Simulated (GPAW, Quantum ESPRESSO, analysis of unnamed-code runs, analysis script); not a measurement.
## Where Ge_Al puts its levels in Al2O3 (R-3c) (Quantum ESPRESSO)

At which Fermi levels does Ge_Al in Al2O3 (R-3c) change its charge? Model: a cell of 80 host atoms with 1 Al taken out and 1 Ge put in.

Program: Quantum ESPRESSO 7.5. Level of theory: Quantum ESPRESSO plane-wave DFT, PBEsol, GBRV 1.5 PBEsol potentials. Results are calculated unless marked as measured.

### 1. The structure

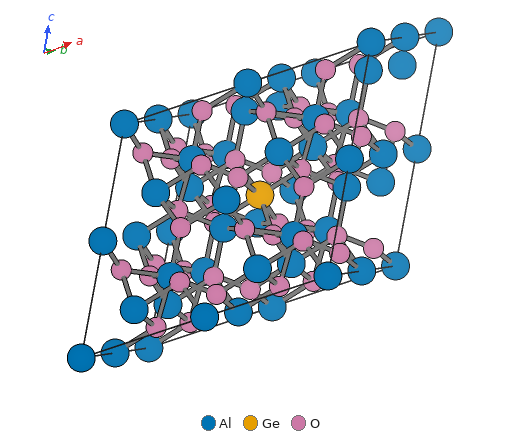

The starting structure, seen slightly off an axis (aluminium blue, germanium orange, oxygen pink). Bonds to atoms that aren't drawn are left out. Some periodic images of atoms are drawn too.

The cell holds 80 atoms: 31 Al, 1 Ge and 48 O. Cell: a = 10.292 Å, b = 10.292 Å, c = 10.292 Å, α = 55.4°, β = 55.4°, γ = 55.4°. It derives from Al2O3 (space group R-3c). Nearest the centre at fractional (0.426, 0.426, 0.426): Ge2 at 0.00 Å, O49 at 1.86 Å, O20 at 1.86 Å, O26 at 1.86 Å, O25 at 1.98 Å, O18 at 1.98 Å, O47 at 1.98 Å, Al1 at 2.66 Å.

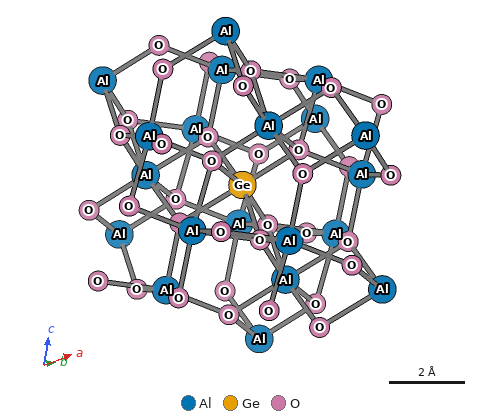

The atoms within 5 Å of the centre.

Coordinates:

```xyz
80
Lattice="4.7800 2.7597 8.6863 -4.7800 2.7597 8.6863 0.0000 -5.5194 8.6863" Properties=species:S:1:pos:R:3 pbc="T T T"
Al    0.0000    0.0000    8.4418
Ge    0.0000    0.0000   11.1023
Al    0.0000    0.0000    1.9271
Al    0.0000    0.0000    4.5876
O     0.9281   -1.3799    5.4289
O     1.6590    0.1138    7.6005
O    -1.6590   -0.1138    5.4289
O     0.7310    1.4937    5.4289
O    -0.7310   -1.4937    7.6005
O    -0.9281    1.3799    7.6005
Al    0.0000   -2.7597   12.7850
Al    0.0000   -2.7597   15.4455
Al    0.0000   -2.7597    6.2703
Al    0.0000   -2.7597    8.9307
O     0.9281   -4.1396    9.7721
O     1.6590   -2.6459   11.9436
O    -1.6590   -2.8735    9.7721
O     0.7310   -1.2661    9.7721
O    -0.7310   -4.2534   11.9436
O    -0.9281   -1.3799   11.9436
Al   -2.3900    1.3799   12.7850
Al   -2.3900    1.3799   15.4455
Al   -2.3900    1.3799    6.2703
Al   -2.3900    1.3799    8.9307
O    -1.4619    0.0000    9.7721
O    -0.7310    1.4937   11.9436
O    -4.0490    1.2661    9.7721
O    -1.6590    2.8735    9.7721
O    -3.1210   -0.1138   11.9436
O    -3.3181    2.7597   11.9436
Al   -2.3900   -1.3799   17.1281
Al   -2.3900   -1.3799   19.7886
Al   -2.3900   -1.3799   10.6134
Al   -2.3900   -1.3799   13.2739
O    -1.4619   -2.7597   14.1152
O    -0.7310   -1.2661   16.2868
O    -4.0490   -1.4937   14.1152
O    -1.6590    0.1138   14.1152
O    -3.1210   -2.8735   16.2868
O    -3.3181    0.0000   16.2868
Al    2.3900    1.3799   12.7850
Al    2.3900    1.3799   15.4455
Al    2.3900    1.3799    6.2703
Al    2.3900    1.3799    8.9307
O     3.3181    0.0000    9.7721
O     4.0490    1.4937   11.9436
O     0.7310    1.2661    9.7721
O     3.1210    2.8735    9.7721
O     1.6590   -0.1138   11.9436
O     1.4619    2.7597   11.9436
Al    2.3900   -1.3799   17.1281
Al    2.3900   -1.3799   19.7886
Al    2.3900   -1.3799   10.6134
Al    2.3900   -1.3799   13.2739
O     3.3181   -2.7597   14.1152
O     4.0490   -1.2661   16.2868
O     0.7310   -1.4937   14.1152
O     3.1210    0.1138   14.1152
O     1.6590   -2.8735   16.2868
O     1.4619    0.0000   16.2868
Al    0.0000    2.7597   17.1281
Al    0.0000    2.7597   19.7886
Al    0.0000    2.7597   10.6134
Al    0.0000    2.7597   13.2739
O     0.9281    1.3799   14.1152
O     1.6590    2.8735   16.2868
O    -1.6590    2.6459   14.1152
O     0.7310    4.2534   14.1152
O    -0.7310    1.2661   16.2868
O    -0.9281    4.1396   16.2868
Al    0.0000    0.0000   21.4713
Al    0.0000    0.0000   24.1317
Al    0.0000    0.0000   14.9565
Al    0.0000    0.0000   17.6170
O     0.9281   -1.3799   18.4584
O     1.6590    0.1138   20.6299
O    -1.6590   -0.1138   18.4584
O     0.7310    1.4937   18.4584
O    -0.7310   -1.4937   20.6299
O    -0.9281    1.3799   20.6299
```

Known beforehand: the electronic dielectric constant, (3.30, 3.30, 3.26) along x, y and z, and the static one, (9.71, 9.71, 11.85) along x, y and z, from a response run on this crystal (DFPT, PBEsol, ph.x of Quantum ESPRESSO) at that run's own cell.

The cell's shortest repeat is 9.6 Å.

### 2. Quantum ESPRESSO: the charge states

Each charge needs its own total energy at its own relaxed structure. The first state starts from small random displacements of the atoms near the defect, and the others from the structure of a charge already relaxed. A uniform background keeps charged cells neutral.

Method: Quantum ESPRESSO plane-wave DFT, PBEsol, GBRV 1.5 PBEsol potentials. One state in full; the table below says how the others differ.

pw.in reads:

```
&CONTROL
  calculation = 'relax'
  prefix = 'pwscf'
  outdir = './tmp'
  pseudo_dir = './pseudo'
  tprnfor = .true.
  disk_io = 'low'
  nstep = 70
  forc_conv_thr = 0.00097
  etot_conv_thr = 0.0001
/
&SYSTEM
  ibrav = 0
  nat = 80
  ntyp = 3
  ecutwfc = 40
  ecutrho = 324
  nbnd = 201
  occupations = 'fixed'
  tot_charge = 1
  nosym = .true.
/
&ELECTRONS
  conv_thr = 8d-08
  electron_maxstep = 100
  mixing_beta = 0.5
/
&IONS
  ion_dynamics = 'bfgs'
/
ATOMIC_SPECIES
Al    26.9815 al_pbesol_v1.uspp.F.UPF
Ge    72.6300 ge_pbesol_v1.4.uspp.F.UPF
O     15.9990 o_pbesol_v1.2.uspp.F.UPF
CELL_PARAMETERS angstrom
   4.7799813494    2.7597235716    8.6862846280
  -4.7799813494    2.7597235716    8.6862846280
   0.0000000000   -5.5194471434    8.6862846280
ATOMIC_POSITIONS crystal
Al     0.3283683590    0.3210557545    0.3264060226
Ge     0.4288151520    0.4197520157    0.4276705718
[... 15 atom lines left out ...]
O      0.3789524323    0.2252612385    0.5239192579
[... 1 atom line left out ...]
O      0.2760014437    0.4781982030    0.6213766725
[... 4 atom lines left out ...]
O      0.2187343634    0.5341275077    0.3729783955
O      0.4690636968    0.6305804918    0.2743106733
[... 6 atom lines left out ...]
Al     0.0721516805    0.5800744552    0.5727016306
[... 13 atom lines left out ...]
O      0.5310911653    0.3789590133    0.2178176187
[... 1 atom line left out ...]
O      0.6309668532    0.2770803345    0.4679419982
O      0.7737815220    0.4709433618    0.1250283049
[... 2 atom lines left out ...]
Al     0.5722259149    0.0763178526    0.5691391766
[... 9 atom lines left out ...]
Al     0.5703831694    0.5751864743    0.0792942688
[... 16 atom lines left out ...]
O      0.7779218274    0.9720781726    0.6250000000
K_POINTS crystal
1
0.25 0.25 0.25 1.0
```

pp_potential.in reads:

```
&INPUTPP
  prefix = 'pwscf'
  outdir = './tmp'
  filplot = 'potential.dat'
  plot_num = 11
/
&PLOT
  nfile = 1
  filepp(1) = 'potential.dat'
  iflag = 3
  output_format = 6
  fileout = 'potential.cube'
/
```

Run with:

```bash
$ OMP_NUM_THREADS=1 mpirun -n 4 pw.x -in pw.in > pw.out
$ OMP_NUM_THREADS=1 mpirun -n 4 pp.x -in pp_potential.in > pp_potential.out
```

Output:

```text
[shortened: banners, details of potentials and solvers, and blank lines are left out]
     one sub-group per band group will be used
     scalapack distributed-memory algorithm (size of sub-group:  2*  2 procs)
     bravais-lattice index     =            0
     lattice parameter (alat)  =      19.4482  a.u.
     unit-cell volume          =    4639.5269 (a.u.)^3
     number of atoms/cell      =           80
     number of atomic types    =            3
     number of electrons       =       394.00
     number of Kohn-Sham states=          201
     kinetic-energy cutoff     =      40.0000  Ry
     charge density cutoff     =     324.0000  Ry
     scf convergence threshold =      8.0E-08
     mixing beta               =       0.5000
     number of iterations used =            8  plain     mixing
     energy convergence thresh.=      1.0E-04
     force convergence thresh. =      9.7E-04
     Exchange-correlation= SLA  PW   PSX  PSC
                           (   1   4  10   8   0   0   0)
     nstep                     =           70
     crystal axes: (cart. coord. in units of alat)
               a(1) = (   0.464457   0.268155   0.844022 )
               a(2) = (  -0.464457   0.268155   0.844022 )
               a(3) = (   0.000000  -0.536309   0.844022 )
     PseudoPot. # 1 for Al read from file:
     al_pbesol_v1.uspp.F.UPF
     Pseudo is Ultrasoft + core correction, Zval =  3.0
[...]
PseudoPot. # 2 for Ge read from file:
     ge_pbesol_v1.4.uspp.F.UPF
     Pseudo is Ultrasoft + core correction, Zval = 14.0
[...]
PseudoPot. # 3 for O  read from file:
     o_pbesol_v1.2.uspp.F.UPF
     Pseudo is Ultrasoft + core correction, Zval =  6.0
[...]
Total force =     0.006638     Total SCF correction =     0.000046
[...]
number of scf cycles    =   8
     number of bfgs steps    =   7
     energy             old  =   -1978.2257826164 Ry
     energy             new  =   -1978.2258949719 Ry
     CASE: energy            _new < energy            _old
     new trust radius        =       0.0048085752 bohr
[...]
ATOMIC_POSITIONS (crystal)
Al               0.3219169018        0.3218629259        0.3214092228
[...]
Self-consistent Calculation
     iteration #  1     ecut=    40.00 Ry     beta= 0.50
     total energy              =   -1978.22595323 Ry
     estimated scf accuracy    <       0.00002281 Ry
     iteration #  2     ecut=    40.00 Ry     beta= 0.50
[...]
total energy              =   -1978.22595551 Ry
     estimated scf accuracy    <          5.1E-09 Ry
     iteration #  6     ecut=    40.00 Ry     beta= 0.50
[...]
k = 0.0000 0.0000 0.2962 ( 19818 PWs)   bands (ev):
   -15.9606 -15.9601 -15.7616 -15.7342 -15.7341 -11.6637 -11.0886 -10.7288
[...]
highest occupied, lowest unoccupied level (ev):     7.5497   12.9615
!    total energy              =   -1978.22595551 Ry
     estimated scf accuracy    <          2.9E-10 Ry
[...]
convergence has been achieved in   6 iterations
     Forces acting on atoms (cartesian axes, Ry/au):
     atom    1 type  1   force =    -0.00030265   -0.00000021    0.00003918
[...]
Total force =     0.004981     Total SCF correction =     0.000036
[...]
bfgs converged in   9 scf cycles and   8 bfgs steps
[...]
End of BFGS Geometry Optimization
     Final energy             =   -1978.2259555123 Ry
[...]
ATOMIC_POSITIONS (crystal)
Al               0.3219169018        0.3218629259        0.3214092228
[...]
JOB DONE.
```

Wall time 11 min (4 MPI ranks of Arm Neoverse V1, shared host); peak memory 2.4 GiB; 44 min of CPU time.

The runs, on 4 MPI ranks of Arm Neoverse V1, shared host:

| charge | moment held (μB) | k-points | occupations | outcome | force calls | largest force component (eV/Å) | time |
| --- | --- | --- | --- | --- | --- | --- | --- |
| +1 | no spin | one point at (¼, ¼, ¼) | fixed | converged | 9 | 0.023 | 11 min |
| 0 | 1 | one point at (¼, ¼, ¼) | fixed | converged | 11 | 0.024 | 26 min |

### 3. Corrections and levels

A charged cell interacts with its periodic copies and the background. The energy of a point charge, screened by the host's static dielectric constant, removes the leading part. The potential at far atoms (Gaussian weight of 0.7 Å), less the host's and less the model's, gives a shift, which enters times the charge.

The host is the defect-free supercell at the same k-points; band edges come from the unit cell, dense mesh. Chemical potentials: Al (fcc), Ge (diamond) and O (O2 molecule), in the same program.

Quantum ESPRESSO, by state, in eV:

| charge | moment (μB) | energy over the host, electrons at the valence top | point-charge term | shift at far sites | its spread | correction |
| --- | --- | --- | --- | --- | --- | --- |
| +1 | 0 | -2808.59 | 0.227 | 0.104 | 0.040 | 0.332 |
| 0 | 1 | -2803.82 | 0.000 | 0.096 | 0.040 | 0.000 |

Potentials at atomic sites for charge +1, some of the atoms:

| atom | distance from the model charge, at the starting site (Å) | potential less the host's (eV) | point-charge model (eV) |
| --- | --- | --- | --- |
| O20 | 1.849 | -0.263 | -0.300 |
| O47 | 1.973 | -0.139 | -0.272 |
| O16 | 3.225 | 0.148 | -0.012 |
| Al21 | 3.263 | 0.108 | -0.014 |
| Al44 | 3.530 | 0.150 | 0.011 |
| O45 | 3.569 | 0.165 | 0.017 |
| O6 | 3.878 | 0.080 | 0.021 |
| O35 | 4.326 | 0.177 | 0.054 |
| O30 | 4.399 | 0.178 | 0.059 |
| O78 | 4.457 | 0.095 | 0.060 |
| Al32 | 4.778 | 0.194 | 0.057 |
| O5 | 5.088 | 0.133 | 0.070 |
| O55 | 5.271 | 0.109 | 0.091 |
| O56 | 5.384 | 0.172 | 0.092 |
| Al51 | 5.471 | 0.226 | 0.079 |
| Al71 | 5.768 | 0.171 | 0.088 |

Levels between the charges obtained, the lowest state of each, in eV from the valence top:

| level | corrected | uncorrected |
| --- | --- | --- |
| (+1/0) | 4.432 | 4.763 |

Limit set by the element alone; other compounds of these elements are not counted. Chemical potentials from the elements' reference states: Al 0.00 eV, O -5.17 eV, Ge 0.00 eV. Formation energies (Al-rich), with the Fermi level at the valence top and at the conduction bottom (gap 5.99 eV):

| charge | at valence top (eV) | at conduction bottom (eV) | correction included (eV) |
| --- | --- | --- | --- |
| +1 | 1.67 | 7.66 | 0.33 |
| 0 | 6.10 | 6.10 | 0.00 |

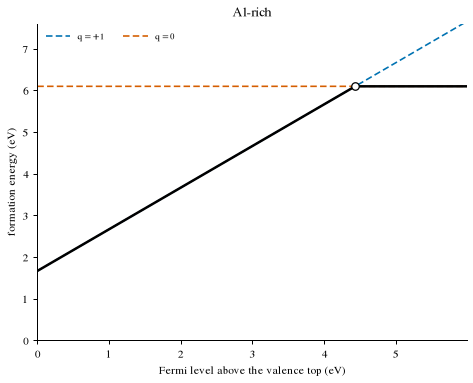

Formation energy against Fermi level; the thick line follows the lowest charge state and circles mark the transition levels.

Limit set by the element alone; other compounds of these elements are not counted. Chemical potentials from the elements' reference states: O 0.00 eV, Al -7.75 eV, Ge 0.00 eV. Formation energy by charge state (O-rich; gap 5.99 eV):

| charge | at valence top (eV) | at conduction bottom (eV) | correction included (eV) |
| --- | --- | --- | --- |
| +1 | -6.08 | -0.10 | 0.33 |
| 0 | -1.65 | -1.65 | 0.00 |

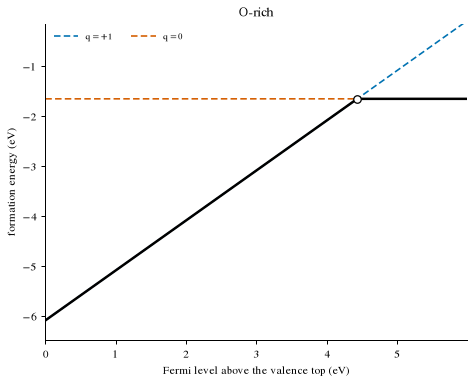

Formation energy against Fermi level; the thick line follows the lowest charge state and circles mark the transition levels.

### 4. Outcome

```yaml
gap_of_the_host: 5.99 eV
level_plus_1_over_0: 4.43 eV above the valence top
formation_energy_at_charge_plus_1_fermi_level_at_the_valence_top_the_exchanged_atoms_from_their_elements: 1.67 eV
formation_energy_at_charge_0_fermi_level_at_the_valence_top_the_exchanged_atoms_from_their_elements: 6.10 eV
```

What this shows: With Quantum ESPRESSO, Ge_Al has (+1/0) at 4.43 eV above the valence top, in a gap of 5.99 eV (charges 0 to +1 were run). The largest correction, 0.332 eV at charge +1, is 0.227 eV from the point charge and 0.104 eV from the shift. At charge 0, the lowest that was run, an empty one-electron level stands about 4.4 eV above the valence top, so further levels may lie in the gap at charges that weren't run. Under O-rich conditions the lowest formation energy of the charges run is negative for Fermi levels from 0.00 to 5.99 eV. The foreign element is taken from its own standard phase; compounds that it forms with the host's elements would lower its chemical potential, for oxides and fluorides by several eV, and raise these energies as much. Where the chemical potentials rest on the O2 molecule, as in the limit rich in that element, it is taken at 0 K, with no correction of the binding and no zero-point energy. What this leaves open: one k-point off the zone centre stands for the whole zone; PBEsol makes the gap too small and tends to spread out bound carriers.

[Logs are printed without paths, hosts, clocks, repeated set-up lines and the standing remarks that a program may print on its own settings, such as how far it seeks lower states.]

[Hosts, paths, dates, database ids (printed as entryN), source tags and the programs' standing remarks are cut or masked in the printed files.]

[Where a table of states has a column of steps, it counts the stored structures, which are thinned; the runs took as many ionic steps or more.]

[For some hosts the program warned that the k-mesh of the response run may be too coarse for force constants and the static dielectric constant; such warnings are not shown here.]
